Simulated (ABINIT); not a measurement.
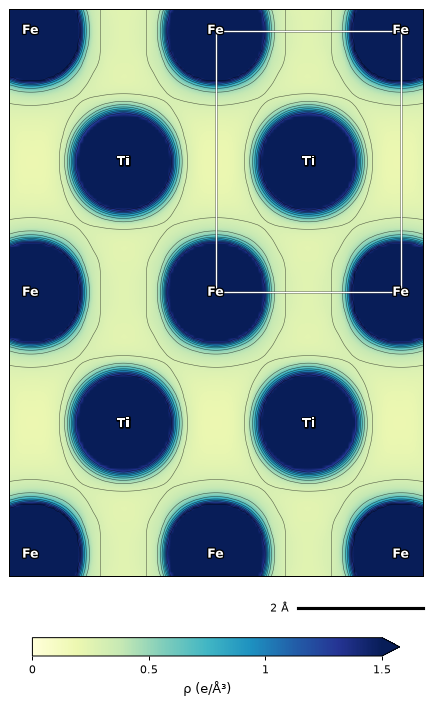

Figure 1: TiFe. Valence pseudo-density on the (011) plane of the conventional cell.

Space group Pm-3m; computed pressure about −4 GPa in this cell; spin-polarised.

All numbers below come from ABINIT, Kohn-Sham DFT of a periodic cell, PBE, JTH PAW PBE v2.0.

The density is the valence pseudo-density of a PAW calculation; it isn't the true density close to the nuclei.

```
Fe Ti
1.0
     2.97600    0.00000    0.00000
     0.00000    2.97600    0.00000
     0.00000    0.00000    2.97600
Fe Ti
1 1
Direct
  0.00000 0.00000 0.00000
  0.50000 0.50000 0.50000
```

Q: Describe what can be read from this map.

A: Atoms in the plane: Fe and Ti.
Ti–Fe (2.58 Å): the density is about 0.3 e/Å³ at the midpoint.
Between the atoms the lowest density in this plane is 0.19 e/Å³.

Run time: the PBE single point behind this (2 atoms in its input) needed 48 s of wall time on one thread of AMD EPYC 9R45 (Zen 5). Launch command: `abinit run.abi > log 2>&1`. The host was shared with other jobs.
